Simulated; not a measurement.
**Field-gradient calculation of Si**

Si (2 atoms in the cell), computed with DFT, PBE, plane waves, PAW, no spin polarisation.

Figures and captions count atoms from 1; the log counts them from 0 in places.

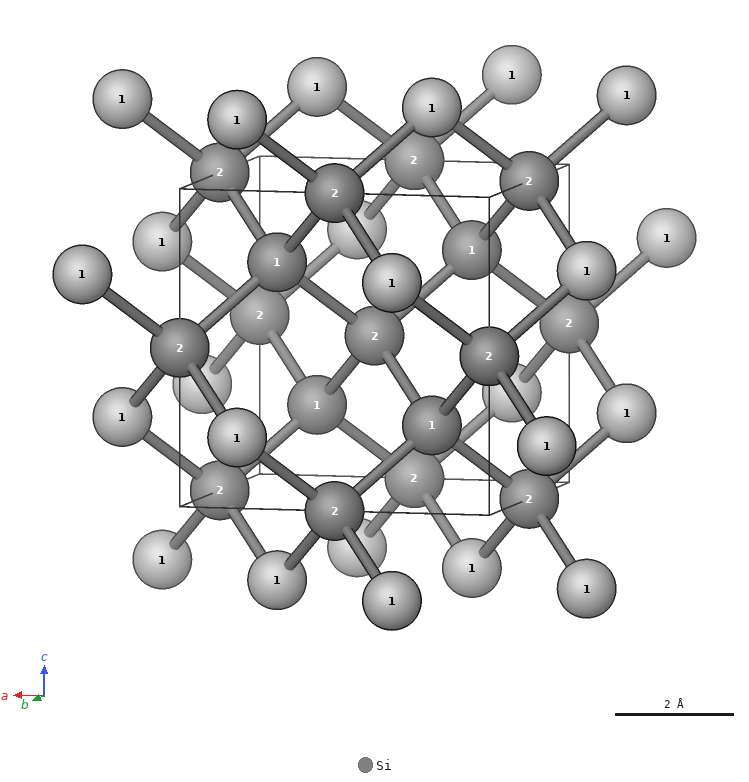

Figure 1. The input geometry (ball-and-stick view of the cell 4 times as large as that of the calculation, set on its symmetry axes, seen at an oblique angle; neighbours outside the cell are drawn fainter; atoms are numbered from 1 in the order of the input). Near neighbours in the crystal (not all of them lie inside the picture): Si has 4 Si at 2.35 Å.

### Input
```yaml
crystal:
  lattice:
    - [0.0, 2.71356, 2.71356]
    - [2.71356, 0.0, 2.71356]
    - [2.71356, 2.71356, 0.0]
  atoms:
    - { symbol: Si, position: [0.75, 0.75, 0.75] }
    - { symbol: Si, position: [0.5, 0.5, 0.5] }
kpoints:
  mp_grid: { grid: [9, 9, 9] }
scf:
  occupations: { method: fermi_dirac, width: 0.05 }
hamiltonian:
  xc: pbe
  pseudopotentials: { kind: paw }
output:
  forces: true
  stress: true
  populations: true
  efg: { contact_densities: true }
basis:
  xc_grid: 2
```

Command:
```bash
dft run input.yaml --threads 1 --pin off --max-ram 2560MiB --backend cpu --events-out ev --progress --plain --runs-dir out
```

### Log
```
Engine: dft, aarch64-unknown-linux-gnu
Pseudopotentials: kind: paw
Pseudopotential: Si, paw, valence charge 4, recommended cutoff 420 eV (normal), Si.paw
Functional definition: PBE
  parameter kappa = 0.804
  parameter beta = 0.06672455060314922
  exchange = pbe_x(kappa = kappa, mu = beta*pi^2/3)
  correlation = pbe_c(beta = beta)
Crystal: 2 atoms, lattice volume = 39.962 Å³
Basis set: ecut = 420 eV, 749 PW (Γ), exchange–correlation on 54×54×54 points (8 copies of the dense FFT grid, shifted against one another)
Bands: 8, of which v1, the nominal top of the filled ones, is band 4 counted from 1 (3 counted from 0)
Symmetry: 48 space group operations
Space group: Fd-3m (ITA 227), of the structure as read, at distance tolerance 3.4e-5 Å
k-points: 35 of 729
Non-local potential: Si, projectors of the file, l = 0: 2, l = 1: 2, l = 2: 2
PAW form: soft (Blöchl's): semilocal exchange-correlation on the pseudo side does not see the compensation charge
PAW one-centre angular grid: Si, 110 points (default); XC on 64 Gauss nodes
Initial density: superposition of atomic densities (neutral atoms: chi_scale 0, normalization atom), corrected by the library's trained network
Initial wavefunctions: pseudopotential atomic-orbital guess
Functional: x = pbe(κ = 0.804, μ = 0.2195149727645171), c = pbe(β = 0.06672455060314922)
SCF iter   1: F=—  HF=-1271.611763 eV  |F-HF|=—  |Δ(HF+E_count)|=         —  Δρ=1.11e-3  dr2=2.61e-4  ethr=1.77e-3  ⟨swp⟩=5.8  Hψ=2474  notcnv=0
preconditioner: auto → none  [insulator: Δε(μ)=0.579 eV  Ē_g=9.487 eV  σ=0.050 eV  W_gap=0.99  n_scr=8 (ndim 8)  ℏωp=16.6 eV  f_vac=0.000  D(μ)=0.00/eV (n_scr^D=0)  ε∞_Penn≈4.1]
SCF iter   2: F=—  HF=-1271.612149 eV  |F-HF|=—  |Δ(HF+E_count)|=   3.86e-4  Δρ=4.74e-4  dr2=4.51e-5  ethr=3.26e-6  ⟨swp⟩=2.2  Hψ=694  notcnv=0
SCF iter   3: F=—  HF=-1271.612193 eV  |F-HF|=—  |Δ(HF+E_count)|=   4.35e-5  Δρ=8.85e-5  dr2=2.03e-6  ethr=5.64e-7  ⟨swp⟩=2.3  Hψ=425  notcnv=0
SCF iter   4: F=—  HF=-1271.612194 eV  |F-HF|=—  |Δ(HF+E_count)|=   1.01e-6  Δρ=2.30e-5  dr2=1.58e-7  ethr=2.54e-8  ⟨swp⟩=2.0  Hψ=420  notcnv=0
iter 5 did not close the SCF: its close was put off for the readings that it lacked (scf_convergence_deferred on its scf_iter line)
SCF iter   5: F=-1271.612194 eV  HF=-1271.612194 eV  |F-HF|=8.42e-10  |Δ(HF+E_count)|=   2.81e-8  Δρ=2.70e-6  dr2=1.35e-9  ethr=1.97e-9  ⟨swp⟩=2.0  Hψ=420  notcnv=0
SCF iter   6: F=-1271.612194 eV  HF=-1271.612194 eV  |F-HF|=5.23e-12  |Δ(HF+E_count)|=  9.74e-10  Δρ=3.96e-7  dr2=3.87e-11  ethr=1.69e-11  ⟨swp⟩=1.1  Hψ=876  notcnv=0
SCF 1 converged in 6 iterations: F = -1271.612194 eV  dr2 = 3.87e-11
  greatest PAW one-centre occupation: 0.634 electrons in one spin orbital (limit 2), on the Si atom at site 1 (counted from 0), in its partial waves of l = 0
```

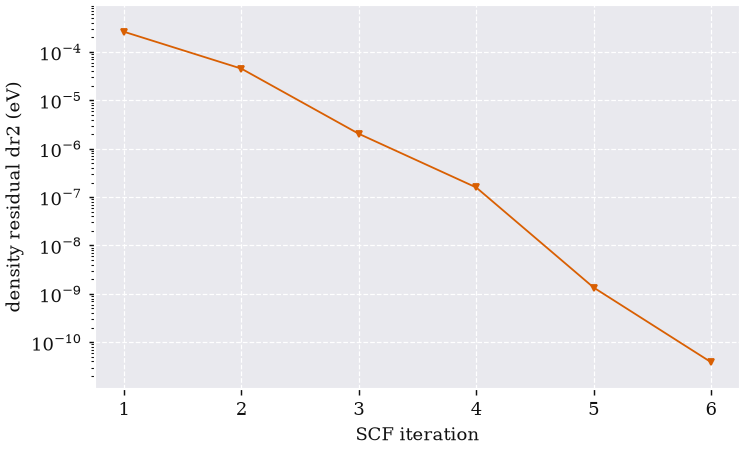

Figure 2. Convergence of the self-consistent field: density residual dr2 against the SCF iteration. The residual falls at every step.

```
SCF converged after 6 iterations
Free energy (F): -1271.612194 eV
Harris-Foulkes:  -1271.612194 eV  (|F-HF|=5.23e-12)
Internal energy: -1271.612166 eV  (E = F + TS)
E sigma→0 (E₀):  -1271.612180 eV
Entropy (-TS):   -0.000028 eV (-0.014 meV/atom)
Fermi energy:    6.522943 eV
--- Per-component energies (eV) ---
  E_band       = 9.450511
  E_kinetic    = 80.921220
  E_local      = -54.708346  (includes V_loc(G=0)·N_el)
  E_nonlocal   = 52.051840
  E_hartree    = 14.894992
  E_xc         = -110.467137
  E_vxc        = -93.605661  (∫ρ·V_xc dr)
  E_paw        = -1025.622183  (= ΣΔE_a)
  E_vpaw       = -4.998565  (= ΣTr[D̂ρ^β])
  E_aug_tail   = 0.000012  (compensation charges beyond the density's cutoff)
  E_ewald      = -228.682563
  E_smearing   = -0.000028  (= −TS)
  E_closure    = 0.000000  (closes the sum)
  Σ components = -1271.612194   (vs F -1271.612194, Δ=0.00e0)
--- Forces (eV/Å), atoms counted from 1 ---
  atom   1  Si     0.00000000     0.00000000     0.00000000
  atom   2  Si     0.00000000     0.00000000     0.00000000
  max |Σ_I F_I| component: 4.86e-17 eV/Å
--- Stress (GPa, compression-positive) ---
        2.219458       0.000000      -0.000000
        0.000000       2.219458       0.000000
        0.000000       0.000000       2.219458
  P = ⅓ Tr σ = 2.2195 GPa (22.195 kbar)
--- PAW observables at the nuclei: V_zz in 10²¹ V/m², potentials from the cell's mean, atoms counted from 1 ---
  atom   1  Si V_zz =    +0.000000   η = 0.0000   by run symmetry: forbidden
            electrostatic potential = -1358.541078 V   contact ρ = 12810.667111 e/Å³
  atom   2  Si V_zz =    +0.000000   η = 0.0000   by run symmetry: forbidden
            electrostatic potential = -1358.541078 V   contact ρ = 12810.667111 e/Å³
--- Band table (eV; the first three rows and the last of 35) ---
  k-point 0: bands = ["-5.7244", "6.2509", "6.2509", "6.2509", "8.8123", "8.8123", "8.8123", "9.6378"]
  k-point 1: bands = ["-5.5626", "4.9061", "6.0126", "6.0126", "8.7983", "9.1628", "9.1628", "10.7406"]
  k-point 2: bands = ["-5.0872", "2.8267", "5.5875", "5.5875", "8.3889", "9.6915", "9.6915", "12.7112"]
  k-point 34: bands = ["-2.0052", "-0.8431", "2.1885", "2.8321", "10.1027", "10.1897", "10.8933", "12.6346"]
--- Löwdin populations: 2 sites ---
  site symbol       q [e]
     0     Si      3.9626
     1     Si      3.9626
  spilling = 0.009346 (of n_electrons = 8.000000)
```

### File populations.tsv
```
# site	symbol	l	j	q
# orbitals = lowdin
# n_electrons = 8.000000
# spilling = 0.009346
0	Si	0_3S	-	1.183594
0	Si	1_3P	-	2.779021
1	Si	0_3S	-	1.183594
1	Si	1_3P	-	2.779021
```

### Summary

- outcome: converged
- space group (tolerance 0.01 Å): Fd-3m (227)
- electrons treated: 8
- free energy: −1271.6122 eV
- Fermi energy: 6.523 eV
- pressure: 2.22 GPa
- field gradient V_zz (10²¹ V/m²): zero at all sites
- largest force (length of the vector): under 0.001 eV/Å
- hardware: 1 thread of Arm Neoverse V1, 24 GiB of memory available, shared host
- wall time: 1.6 s
- peak memory: 0.29 GiB

Settings chosen away from the usual ones: basis.xc_grid = 2.
